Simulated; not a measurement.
**K_Al (−1) in a 80-atom cell of Al2O3 (R-3c)**

Aim: the structure, spin and electronic states of K_Al in Al2O3 (R-3c) with charge −1. The model is a cell of 80 host atoms with 1 Al taken out and 1 K put in.

Program: an electronic-structure code. Level of theory: plane-wave PAW DFT, PBEsol; relaxation and single points of a defect supercell at fixed charge in a uniform background. Results are calculated unless marked as measured.

## Step 1: Starting point

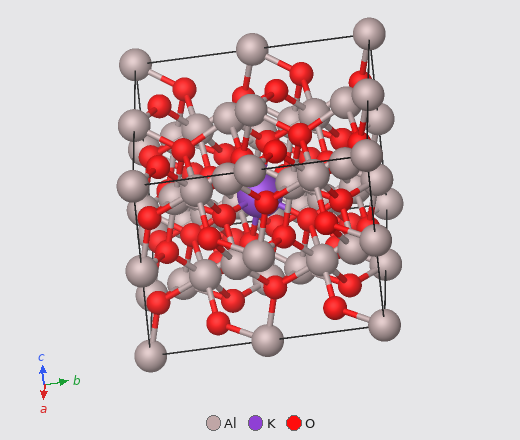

Start, viewed slightly off an axis; aluminium light grey, potassium purple, oxygen red. Bonds to atoms that aren't drawn are left out. Some periodic images of atoms are drawn too.

The cell holds 80 atoms: 31 Al, 1 K and 48 O. Its edges and angles: a = 10.278 Å, b = 10.278 Å, c = 10.278 Å, α = 55.3°, β = 55.3°, γ = 55.3°. It derives from Al2O3 (space group R-3c). Nearest the centre at fractional (0.426, 0.426, 0.426): K2 at 0.00 Å, O49 at 1.86 Å, O20 at 1.86 Å, O26 at 1.86 Å, O47 at 1.97 Å, O25 at 1.97 Å, O18 at 1.97 Å, Al1 at 2.66 Å. The cell carries charge −1.

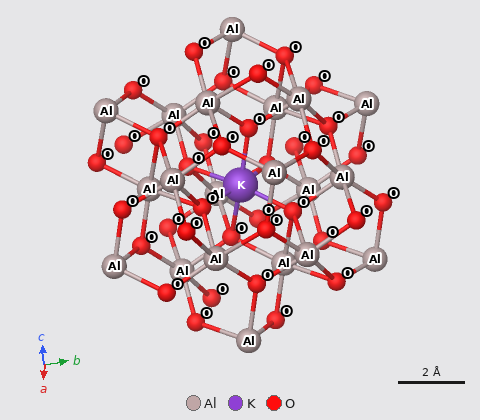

The atoms within 5 Å of the centre.

Coordinates:

```xyz
80
Lattice="4.7733 2.7559 8.6752 -4.7733 2.7559 8.6752 0.0000 -5.5117 8.6752" Properties=species:S:1:pos:R:3 pbc="T T T"
Al    0.0000    0.0000    8.4317
K     0.0000    0.0000   11.0876
Al    0.0000    0.0000    1.9253
Al    0.0000    0.0000    4.5811
O     0.9268   -1.3779    5.4220
O     1.6567    0.1137    7.5908
O    -1.6567   -0.1137    5.4220
O     0.7299    1.4916    5.4220
O    -0.7299   -1.4916    7.5908
O    -0.9268    1.3779    7.5908
Al    0.0000   -2.7559   12.7694
Al    0.0000   -2.7559   15.4252
Al    0.0000   -2.7559    6.2629
Al    0.0000   -2.7559    8.9188
O     0.9268   -4.1338    9.7597
O     1.6567   -2.6422   11.9285
O    -1.6567   -2.8696    9.7597
O     0.7299   -1.2642    9.7597
O    -0.7299   -4.2475   11.9285
O    -0.9268   -1.3779   11.9285
Al   -2.3867    1.3779   12.7694
Al   -2.3867    1.3779   15.4252
Al   -2.3867    1.3779    6.2629
Al   -2.3867    1.3779    8.9188
O    -1.4598    0.0000    9.7597
O    -0.7299    1.4916   11.9285
O    -4.0434    1.2642    9.7597
O    -1.6567    2.8696    9.7597
O    -3.1166   -0.1137   11.9285
O    -3.3135    2.7559   11.9285
Al   -2.3867   -1.3779   17.1070
Al   -2.3867   -1.3779   19.7628
Al   -2.3867   -1.3779   10.6005
Al   -2.3867   -1.3779   13.2564
O    -1.4598   -2.7559   14.0973
O    -0.7299   -1.2642   16.2661
O    -4.0434   -1.4916   14.0973
O    -1.6567    0.1137   14.0973
O    -3.1166   -2.8696   16.2661
O    -3.3135    0.0000   16.2661
Al    2.3867    1.3779   12.7694
Al    2.3867    1.3779   15.4252
Al    2.3867    1.3779    6.2629
Al    2.3867    1.3779    8.9188
O     3.3135    0.0000    9.7597
O     4.0434    1.4916   11.9285
O     0.7299    1.2642    9.7597
O     3.1166    2.8696    9.7597
O     1.6567   -0.1137   11.9285
O     1.4598    2.7559   11.9285
Al    2.3867   -1.3779   17.1070
Al    2.3867   -1.3779   19.7628
Al    2.3867   -1.3779   10.6005
Al    2.3867   -1.3779   13.2564
O     3.3135   -2.7559   14.0973
O     4.0434   -1.2642   16.2661
O     0.7299   -1.4916   14.0973
O     3.1166    0.1137   14.0973
O     1.6567   -2.8696   16.2661
O     1.4598    0.0000   16.2661
Al    0.0000    2.7559   17.1070
Al    0.0000    2.7559   19.7628
Al    0.0000    2.7559   10.6005
Al    0.0000    2.7559   13.2564
O     0.9268    1.3779   14.0973
O     1.6567    2.8696   16.2661
O    -1.6567    2.6422   14.0973
O     0.7299    4.2475   14.0973
O    -0.7299    1.2642   16.2661
O    -0.9268    4.1338   16.2661
Al    0.0000    0.0000   21.4446
Al    0.0000    0.0000   24.1004
Al    0.0000    0.0000   14.9382
Al    0.0000    0.0000   17.5940
O     0.9268   -1.3779   18.4349
O     1.6567    0.1137   20.6037
O    -1.6567   -0.1137   18.4349
O     0.7299    1.4916   18.4349
O    -0.7299   -1.4916   20.6037
O    -0.9268    1.3779   20.6037
```

Known beforehand: the electronic dielectric constant, (3.29, 3.29, 3.26), and the static one, (9.66, 9.66, 11.75), from a response run on this crystal (DFPT, PBEsol) at that run's own cell.

The cell's shortest repeat is 9.5 Å.

The total moment is held at 1 μB.

## Step 2: Geometry, PBEsol

Random displacements of about 0.05 Å break the site symmetry at the start, so that the relaxation can reach a distorted minimum if there is one. Forces are taken at one point at (¼, ¼, ¼). The cell holds 1 electron more than the neutral one, with a uniform background that keeps it neutral on the whole. The electron count is odd, so at least one spin is unpaired; this run locks the moment at 1 μB.

qm1_M1.relax/input.yaml

```yaml
crystal:
  lattice:
    - [2.38665266, 1.37793456, 4.33762254]
    - [-2.38665266, 1.37793456, 4.33762254]
    - [0.0, -2.75586912, 4.33762254]
  atoms:
    - { symbol: Al, position: [0.6479532, 0.6479532, 0.6479532] }
    - { symbol: Al, position: [0.8520468, 0.8520468, 0.8520468] }
    - { symbol: Al, position: [0.1479532, 0.1479532, 0.1479532] }
    - { symbol: Al, position: [0.3520468, 0.3520468, 0.3520468] }
    - { symbol: O, position: [0.44416831, 0.05583169, 0.75] }
    - { symbol: O, position: [0.94416831, 0.25, 0.55583169] }
    - { symbol: O, position: [0.05583169, 0.75, 0.44416831] }
    - { symbol: O, position: [0.75, 0.44416831, 0.05583169] }
    - { symbol: O, position: [0.25, 0.55583169, 0.94416831] }
    - { symbol: O, position: [0.55583169, 0.94416831, 0.25] }
  supercell: [2, 2, 2]
  defects: [{ substitution: { at: 1, symbol: K } }]
total_charge: -1
basis:
  ecutwfc: 420
  xc_grid: 2
hamiltonian:
  xc: pbesol
  pseudopotentials: { kind: paw, paw: { folder: soft_1 }, xc_functional: pbe }
kpoints:
  mp_grid: { grid: [1, 1, 1], shift: [0.25, 0.25, 0.25] }
magnetization:
  spin_polarized: true
  initial_magnetization: 1
  spin_locking: { lock_magnetization: hard }
scf:
  occupations: { method: fixed }
  max_iter: 60
output:
  forces: true
  charged_corrections: { epsilon: [3.29, 3.29, 3.26], static_epsilon: [9.66, 9.66, 11.75] }
relax:
  f_tol: 0.02
  max_steps: 80
  random_displacement: { amplitude: 0.05, seed: 8384 }
checkpoint:
  write: "../qm1_M1.relax.run"
  compress: false
  write_wavefunctions: true
  write_every: 100000
```

On the command line:

```bash
dft run input.yaml --threads 4 --pin off --max-ram 7536MiB --backend cpu --events-out ev --progress --plain --runs-dir out
```

Numbers of over 12 decimals in the logs are rounded to 6 here.

The program printed:

```text
[... repeated set-up lines and file paths are left out, and long positions are rounded to six places ...]
Engine: dft, aarch64-unknown-linux-gnu
Pseudopotentials: kind: paw
Pseudopotential: Al, paw, valence charge 3, recommended cutoff 420 eV (normal), soft_1/Al.paw
Pseudopotential: K, paw, valence charge 9, recommended cutoff 420 eV (normal), soft_1/K.paw
Pseudopotential: O, paw, valence charge 6, recommended cutoff 420 eV (normal), soft_1/O.paw
Functional definition: PBEsol
  exchange = pbesol_x
  correlation = pbesol_c
Crystal: 80 atoms, lattice volume = 684.717 Å³
Basis set: ecut = 420 eV, 13355 PW (Γ), exchange–correlation on 144×144×144 points (8 copies of the dense FFT grid, shifted against one another)
Bands: 276, of which v1, the nominal top of the filled ones, is band 196 counted from 1 (195 counted from 0)
Symmetry: 1 space group operations
k-points: 1
Non-local potential: Al, projectors of the file, l = 0: 2, l = 1: 2, l = 2: 1
Non-local potential: K, projectors of the file, l = 0: 3, l = 1: 2, l = 2: 2
Non-local potential: O, projectors of the file, l = 0: 2, l = 1: 2, l = 2: 1
PAW form: soft (Blöchl's): semilocal exchange-correlation on the pseudo side does not see the compensation charge
PAW frozen core: Al, regenerated for the run's functional, and the local potential with it (the file was generated under x = pbe(κ = 0.804, μ = 0.219515), c = pbe(β = 0.066725))
PAW frozen core: K, regenerated for the run's functional, and the local potential with it (the file was generated under x = pbe(κ = 0.804, μ = 0.219515), c = pbe(β = 0.066725))
PAW frozen core: O, regenerated for the run's functional, and the local potential with it (the file was generated under x = pbe(κ = 0.804, μ = 0.219515), c = pbe(β = 0.066725))
PAW one-centre angular grid: Al, 110 points (default); XC on 64 Gauss nodes
PAW one-centre angular grid: K, 110 points (default); XC on 64 Gauss nodes
PAW one-centre angular grid: O, 110 points (default); XC on 64 Gauss nodes
Initial density: superposition of atomic densities (chi_scale 0.1, normalization cell, long waves kept (reshape's long-wave potential 0.21 eV rms))
Starting moments: Σ|m| = 1 μB on 80 of 80 sites
Initial wavefunctions: pseudopotential atomic-orbital guess
Functional: x = pbesol(κ = 0.804, μ = 0.123457), c = pbesol(β = 0.046)
SCF iter   1: F=—  HF=-44825.202946 eV  |F-HF|=—  |Δ(HF+E_count)|=         —  Δρ=5.82e-2 (↑5.82e-2 ↓5.73e-2)  dr2=1.13e2  dr2_m=5.86e-2  M=1.000 μB ∫|m|=1.008 μB  β_m=0.30  ethr=3.10e-3  ⟨swp⟩=7.0  Hψ=2274  notcnv=0  defer=150
preconditioner: auto → Resta (q_TF=auto, 2.485 Å⁻¹)  ε∞=3.4  [insulator: Δε(μ)=0.022 eV  Ē_g=18.209 eV  n_scr=174 (ndim 8)  ℏωp=28.0 eV  f_vac=0.000  ε∞_Penn≈3.4]
spin=Collinear: Resta preconditioning applied to the charge; magnetization (m = ρ↑ − ρ↓) channel mixes plain (no charge-response kernel on spin).
SCF iter   2: F=—  HF=-44802.518141 eV  |F-HF|=—  |Δ(HF+E_count)|=    2.27e1  Δρ=2.97e-2 (↑2.97e-2 ↓2.93e-2)  dr2=2.95e1  dr2_m=1.95e-1  M=1.000 μB ∫|m|=1.046 μB  β_m=0.44  ethr=3.10e-3  ⟨swp⟩=3.0  Hψ=974  notcnv=0  defer=157
SCF iter   3: F=—  HF=-44795.024409 eV  |F-HF|=—  |Δ(HF+E_count)|=    7.49e0  Δρ=2.29e-2 (↑1.32e-2 ↓2.29e-2)  dr2=6.53e0  dr2_m=4.72e-1  M=1.000 μB ∫|m|=1.114 μB  β_m=0.48  ethr=3.10e-3  ⟨swp⟩=2.5  Hψ=1175  notcnv=0  defer=157
SCF iter   4: F=—  HF=-44794.469286 eV  |F-HF|=—  |Δ(HF+E_count)|=   5.55e-1  Δρ=1.54e-2 (↑8.34e-3 ↓1.54e-2)  dr2=2.76e0  dr2_m=1.87e-1  M=1.000 μB ∫|m|=1.087 μB  β_m=0.46  ethr=1.67e-3  ⟨swp⟩=2.0  Hψ=588  notcnv=0  defer=156
SCF iter   5: F=—  HF=-44794.121257 eV  |F-HF|=—  |Δ(HF+E_count)|=   3.48e-1  Δρ=1.50e-2 (↑3.61e-3 ↓1.50e-2)  dr2=1.99e0  dr2_m=2.83e-1  M=1.000 μB ∫|m|=1.106 μB  β_m=0.41  ethr=7.05e-4  ⟨swp⟩=2.0  Hψ=585  notcnv=0  defer=157
SCF iter   6: F=—  HF=-44794.020863 eV  |F-HF|=—  |Δ(HF+E_count)|=   1.00e-1  Δρ=1.22e-2 (↑2.15e-3 ↓1.22e-2)  dr2=1.22e0  dr2_m=2.09e-1  M=1.000 μB ∫|m|=1.102 μB  β_m=0.36  ethr=5.08e-4  ⟨swp⟩=2.0  Hψ=582  notcnv=0  defer=157
SCF iter   7: F=—  HF=-44793.923188 eV  |F-HF|=—  |Δ(HF+E_count)|=   9.77e-2  Δρ=5.51e-3 (↑1.14e-3 ↓5.51e-3)  dr2=2.23e-1  dr2_m=4.85e-2  M=1.000 μB ∫|m|=1.071 μB  β_m=0.61  ethr=3.13e-4  ⟨swp⟩=2.0  Hψ=415  notcnv=0  defer=155
SCF iter   8: F=—  HF=-44793.931029 eV  |F-HF|=—  |Δ(HF+E_count)|=   7.84e-3  Δρ=1.11e-2 (↑3.56e-4 ↓1.11e-2)  dr2=8.45e-1  dr2_m=1.88e-1  M=1.000 μB ∫|m|=1.082 μB  β_m=0.46  ethr=5.70e-5  ⟨swp⟩=2.0  Hψ=745  notcnv=0  defer=157  recentre
SCF iter   9: F=—  HF=-44793.923420 eV  |F-HF|=—  |Δ(HF+E_count)|=   7.61e-3  Δρ=4.70e-3 (↑4.47e-4 ↓4.70e-3)  dr2=1.51e-1  dr2_m=3.60e-2  M=1.000 μB ∫|m|=1.078 μB  β_m=0.39  ethr=5.70e-5  ⟨swp⟩=2.0  Hψ=680  notcnv=0  defer=156
SCF iter  10: F=—  HF=-44793.917812 eV  |F-HF|=—  |Δ(HF+E_count)|=   5.61e-3  Δρ=2.51e-3 (↑2.06e-4 ↓2.51e-3)  dr2=4.52e-2  dr2_m=1.03e-2  M=1.000 μB ∫|m|=1.065 μB  β_m=0.61  ethr=3.87e-5  ⟨swp⟩=1.0  Hψ=401  notcnv=0  defer=155
SCF iter  11: F=—  HF=-44793.920143 eV  |F-HF|=—  |Δ(HF+E_count)|=   2.33e-3  Δρ=6.40e-3 (↑9.49e-5 ↓6.40e-3)  dr2=2.91e-1  dr2_m=6.38e-2  M=1.000 μB ∫|m|=1.065 μB  β_m=0.74  ethr=1.16e-5  ⟨swp⟩=1.5  Hψ=493  notcnv=0  defer=157  recentre
SCF iter  12: F=—  HF=-44793.917917 eV  |F-HF|=—  |Δ(HF+E_count)|=   2.23e-3  Δρ=2.35e-3 (↑7.01e-5 ↓2.35e-3)  dr2=3.91e-2  dr2_m=8.73e-3  M=1.000 μB ∫|m|=1.065 μB  β_m=0.58  ethr=1.16e-5  ⟨swp⟩=2.0  Hψ=407  notcnv=0  defer=156
SCF iter  13: F=—  HF=-44793.917501 eV  |F-HF|=—  |Δ(HF+E_count)|=   4.15e-4  Δρ=1.82e-3 (↑1.94e-5 ↓1.82e-3)  dr2=2.38e-2  dr2_m=5.23e-3  M=1.000 μB ∫|m|=1.064 μB  β_m=0.67  ethr=1.00e-5  ⟨swp⟩=1.0  Hψ=401  notcnv=0  defer=155
SCF iter  14: F=—  HF=-44793.917009 eV  |F-HF|=—  |Δ(HF+E_count)|=   4.92e-4  Δρ=4.49e-4 (↑1.37e-5 ↓4.49e-4)  dr2=1.51e-3  dr2_m=3.12e-4  M=1.000 μB ∫|m|=1.061 μB  β_m=0.61  ethr=6.09e-6  ⟨swp⟩=1.0  Hψ=401  notcnv=0  defer=153
SCF iter  15: F=—  HF=-44793.917446 eV  |F-HF|=—  |Δ(HF+E_count)|=   4.38e-4  Δρ=2.29e-4 (↑7.84e-6 ↓2.29e-4)  dr2=3.66e-4  dr2_m=8.30e-5  M=1.000 μB ∫|m|=1.061 μB  β_m=0.55  ethr=3.86e-7  ⟨swp⟩=1.0  Hψ=475  notcnv=0  defer=153
SCF iter  16: F=—  HF=-44793.917444 eV  |F-HF|=—  |Δ(HF+E_count)|=   1.98e-6  Δρ=1.93e-4 (↑4.73e-6 ↓1.93e-4)  dr2=2.64e-4  dr2_m=5.88e-5  M=1.000 μB ∫|m|=1.061 μB  β_m=0.45  ethr=9.37e-8  ⟨swp⟩=1.0  Hψ=401  notcnv=0  defer=153
SCF iter  17: F=—  HF=-44793.917440 eV  |F-HF|=—  |Δ(HF+E_count)|=   4.07e-6  Δρ=5.13e-5 (↑2.24e-6 ↓5.13e-5)  dr2=1.89e-5  dr2_m=4.05e-6  M=1.000 μB ∫|m|=1.061 μB  β_m=0.48  ethr=6.76e-8  ⟨swp⟩=1.0  Hψ=401  notcnv=0  defer=153
[...]
SCF iter   2: F=—  HF=-44803.122579 eV  |F-HF|=—  |Δ(HF+E_count)|=   6.36e-4  Δρ=1.68e-3 (↑1.66e-4 ↓1.68e-3)  dr2=2.85e-2  dr2_m=4.00e-3  M=1.000 μB ∫|m|=1.091 μB  β_m=0.20  ethr=9.52e-7  ⟨swp⟩=2.0  Hψ=721  notcnv=0  defer=156  recentre
SCF iter   3: F=—  HF=-44803.121760 eV  |F-HF|=—  |Δ(HF+E_count)|=   8.19e-4  Δρ=2.70e-4 (↑1.20e-4 ↓2.70e-4)  dr2=6.23e-4  dr2_m=1.45e-4  M=1.000 μB ∫|m|=1.091 μB  β_m=0.28  ethr=9.52e-7  ⟨swp⟩=2.0  Hψ=416  notcnv=0  defer=151
SCF iter   4: F=—  HF=-44803.121689 eV  |F-HF|=—  |Δ(HF+E_count)|=   7.05e-5  Δρ=6.65e-5 (↑4.68e-5 ↓6.65e-5)  dr2=5.47e-5  dr2_m=8.06e-6  M=1.000 μB ∫|m|=1.091 μB  β_m=0.33  ethr=1.59e-7  ⟨swp⟩=2.0  Hψ=792  notcnv=0  defer=151
SCF iter   5: F=—  HF=-44803.122171 eV  |F-HF|=—  |Δ(HF+E_count)|=   4.82e-4  Δρ=6.25e-5 (↑2.18e-5 ↓6.25e-5)  dr2=3.12e-5  dr2_m=7.44e-6  M=1.000 μB ∫|m|=1.091 μB  β_m=0.29  ethr=1.40e-8  ⟨swp⟩=2.0  Hψ=703  notcnv=0  defer=151
SCF iter   6: F=—  HF=-44803.122170 eV  |F-HF|=—  |Δ(HF+E_count)|=   1.16e-6  Δρ=2.39e-5 (↑1.38e-5 ↓2.39e-5)  dr2=5.12e-6  dr2_m=1.05e-6  M=1.000 μB ∫|m|=1.091 μB  β_m=0.52  ethr=7.97e-9  ⟨swp⟩=2.0  Hψ=551  notcnv=0  defer=151
SCF iter   7: F=—  HF=-44803.122170 eV  |F-HF|=—  |Δ(HF+E_count)|=   2.82e-7  Δρ=1.04e-5 (↑3.39e-6 ↓1.04e-5)  dr2=1.20e-6  dr2_m=1.24e-7  M=1.000 μB ∫|m|=1.091 μB  β_m=0.50  ethr=1.31e-9  ⟨swp⟩=2.0  Hψ=792  notcnv=0  defer=151
SCF iter   8: F=—  HF=-44803.122170 eV  |F-HF|=—  |Δ(HF+E_count)|=   4.26e-8  Δρ=3.99e-6 (↑1.48e-6 ↓3.99e-6)  dr2=1.14e-7  dr2_m=2.65e-8  M=1.000 μB ∫|m|=1.091 μB  β_m=0.69  ethr=3.06e-10  ⟨swp⟩=2.0  Hψ=403  notcnv=0  defer=151
SCF iter   9: F=—  HF=-44803.122170 eV  |F-HF|=—  |Δ(HF+E_count)|=   1.29e-8  Δρ=3.77e-6 (↑6.57e-7 ↓3.77e-6)  dr2=1.32e-7  dr2_m=2.11e-8  M=1.000 μB ∫|m|=1.091 μB  β_m=0.69  ethr=2.56e-11  ⟨swp⟩=3.0  Hψ=1244  notcnv=0
iter 10 did not close the SCF: its close was put off for a magnetic moment that had not settled (scf_convergence_deferred on its scf_iter line)
SCF iter  10: F=-44803.122170 eV  HF=-44803.122170 eV  |F-HF|=1.88e-8  |Δ(HF+E_count)|=   4.26e-9  Δρ=1.36e-6 (↑3.26e-7 ↓1.36e-6)  dr2=2.15e-8  dr2_m=2.28e-9  M=1.000 μB ∫|m|=1.091 μB  β_m=0.68  ethr=2.56e-11  ⟨swp⟩=2.0  Hψ=1266  notcnv=0
iter 11 did not close the SCF: its close was put off for a magnetic moment that had not settled (scf_convergence_deferred on its scf_iter line)
SCF iter  11: F=-44803.122170 eV  HF=-44803.122170 eV  |F-HF|=9.94e-9  |Δ(HF+E_count)|=  5.31e-10  Δρ=1.12e-6 (↑1.25e-7 ↓1.12e-6)  dr2=1.17e-8  dr2_m=1.84e-9  M=1.000 μB ∫|m|=1.091 μB  β_m=0.59  ethr=5.50e-12  ⟨swp⟩=1.0  Hψ=964  notcnv=0
SCF iter  12: F=-44803.122170 eV  HF=-44803.122170 eV  |F-HF|=4.85e-9  |Δ(HF+E_count)|=  2.33e-10  Δρ=7.69e-7 (↑6.54e-8 ↓7.69e-7)  dr2=5.70e-9  dr2_m=8.61e-10  M=1.000 μB ∫|m|=1.091 μB  ethr=3.00e-12  ⟨swp⟩=1.0  Hψ=961  notcnv=0
SCF 15 converged in 12 iterations: F = -44803.122170 eV  dr2 = 5.70e-9
relax step  15: F+E_penalty+E_count = -44803.12216962 eV  Δ(F+E_penalty+E_count) = -2.969e-4 eV  max|allowed force component| = 1.282e-2 eV/Å  Δτ_max = 0.0067 Å  (12 SCF iters, accepted)
NSCF: frozen V_eff on 1 k-points
the band table was solved once a step of the walk had ended and its energy, with any forces and stress, was formed, with the checks that follow a solve (2808 applications of the Hamiltonian). They found nothing against the state; [...]
SCF converged after 12 iterations
Stability checked in part: among states of this total moment the steps that led to this state did not find it unstable. No probe was made; neither looks for a lower state of another moment (fixed_total_moment; see scf.lower_state_search)
Magnetization: 1.0000 μB (196.0000 up, 195.0000 down)
Absolute magnetization: 1.0920 μB (∫|ρ↑−ρ↓|, with the PAW one-centre terms)
Spin contamination: 0.0014 ħ² per cell (⟨S²⟩ above its minimum at these occupations)
Per-site moments (μB) at R_I (Å): [(-0.000122034, 0.778523), (0.050307, 0.873471), (-3.703583746009977e-5, 0.765943), [... 77 left out ...]
Free energy (F): -44803.122170 eV
Harris-Foulkes:  -44803.122170 eV  (|F-HF|=4.85e-9)
Internal energy: -44803.122170 eV  (E = F + TS)
E sigma→0 (E₀):  -44803.122170 eV
Fermi energy:    8.486259 (↑ 8.279037, ↓ 8.486259) eV
--- Per-component energies (eV) ---
  E_band       = 448.585664
  E_kinetic    = 9360.483373
  E_local      = -15988.085981  (includes V_loc(G=0)·N_el)
  E_nonlocal   = 2842.166061
  E_hartree    = 6030.721772
  E_xc         = -4791.086915
  E_vxc        = -5568.303247  (∫ρ·V_xc dr)
  E_paw        = -22490.323671  (= ΣΔE_a)
  E_vpaw       = -2259.156156  (= ΣTr[D̂ρ^β])
  E_aug_tail   = 0.038050  (compensation charges beyond the density's cutoff)
  E_ewald      = -19769.429874
  E_core_change = 2.395016  (= ΣΔE_core)
  E_smearing   = -0.000000  (= −TS)
  E_closure    = 0.000000  (closes the sum)
  E_deformation_potential = -18.776233  (in the stress; not in F)
  Σ components = -44803.122170   (vs F -44803.122170, Δ=0.00e0)
--- Forces (eV/Å), atoms counted from 1 ---
  atom   1  Al    -0.00079440    -0.00125330     0.00151475
  atom   2  K     -0.01281697    -0.00483702     0.00454381
  [... 15 atoms left out ...]
  atom  18  O      0.00133730    -0.00153320     0.00154256
  [... 1 atom left out ...]
  atom  20  O      0.00129954    -0.00386627    -0.00209384
  [... 4 atoms left out ...]
  atom  25  O      0.00021659    -0.00123171     0.00457422
  atom  26  O      0.00224130    -0.00451898     0.00169597
  [... 20 atoms left out ...]
  atom  47  O      0.00316281    -0.00014282     0.00324272
  [... 1 atom left out ...]
  atom  49  O      0.00631313     0.00344044     0.00162526
  [... 3 atoms left out ...]
  atom  53  Al    -0.00174980     0.00400464    -0.00003143
  [... 9 atoms left out ...]
  atom  63  Al    -0.00808501    -0.00286493    -0.00008741
  [... 17 atoms left out ...]
  max |Σ_I F_I| component: 4.92e-5 eV/Å
--- Charged-cell corrections in eV (Makov–Payne, q = -1.000 e, ε = [9.660, 9.660, 11.750]) ---
  F (periodic)     = -44803.122170  (uncorrected; the corrections below are reported, never added to it)
  E_corr1          = +0.228800  (monopole, q²α_M/2ε̄L, of the cell on which ε is isotropic)
  F Makov-Payne    = -44802.893370  (F + E_corr1; no measured alignment; for a localised charge, not one spread in a band: unchecked)
  no potential alignment in this run, which stands beside a crystal: run the host's input off dft write-host-input, and read the two finished runs by dft place-levels (neither reads a slab, a wire or a sheet, whose cell leaves a vacuum)
--- Band table (eV) ---
  k-point 0 ↑: bands = ["-18.1348", "-11.5443", "-11.0469", "-10.7913", [... 268 left out ...] "20.6004", "20.6710", "20.6911", "20.7421"]
  k-point 0 ↓: bands = ["-18.0630", "-11.5177", "-11.0056", "-10.6522", [... 268 left out ...] "20.6065", "20.6800", "20.7076", "20.7462"]
--- Relaxed structure (15 steps of the walk, 13 accepted, 0 SCFs on fresh bases) ---
  F+E_penalty+E_count = -44803.12216962 eV   max|allowed force component| = 1.282e-2 eV/Å
  atoms:
    - { symbol: Al, position: [0.329884, 0.329967, 0.329121] }
    - { symbol: K, position: [0.455957, 0.438053, 0.442988] }
    [... 15 atoms left out ...]
    - { symbol: O, position: [0.376327, 0.204858, 0.531044] }
    [... 1 atom left out ...]
    - { symbol: O, position: [0.234611, 0.476130, 0.666531] }
    [... 4 atoms left out ...]
    - { symbol: O, position: [0.207211, 0.531314, 0.375056] }
    - { symbol: O, position: [0.471284, 0.672391, 0.232032] }
    [... 20 atoms left out ...]
    - { symbol: O, position: [0.531633, 0.375861, 0.204135] }
    [... 1 atom left out ...]
    - { symbol: O, position: [0.677903, 0.223580, 0.475343] }
    [... 3 atoms left out ...]
    - { symbol: Al, position: [0.571567, 0.069722, 0.572400] }
    [... 9 atoms left out ...]
    - { symbol: Al, position: [0.569324, 0.573381, 0.073198] }
    [... 17 atoms left out ...]
```

Wall time 7 min (4 threads of Arm Neoverse V1, shared host); peak memory 2.3 GiB.

[end of part 1 of 2]

[Logs are printed without paths, hosts, clocks, repeated set-up lines and the standing remarks that a program may print on its own settings, such as how far it seeks lower states.]

[Hosts, paths, dates, database ids (printed as entryN), source tags and the programs' standing remarks are cut or masked in the printed files.]

[A defect's name tells the site on which it was built; relaxed atoms can leave that site.]

[For some hosts the program warned that the k-mesh of the response run may be too coarse for force constants and the static dielectric constant; such warnings are not shown here.]
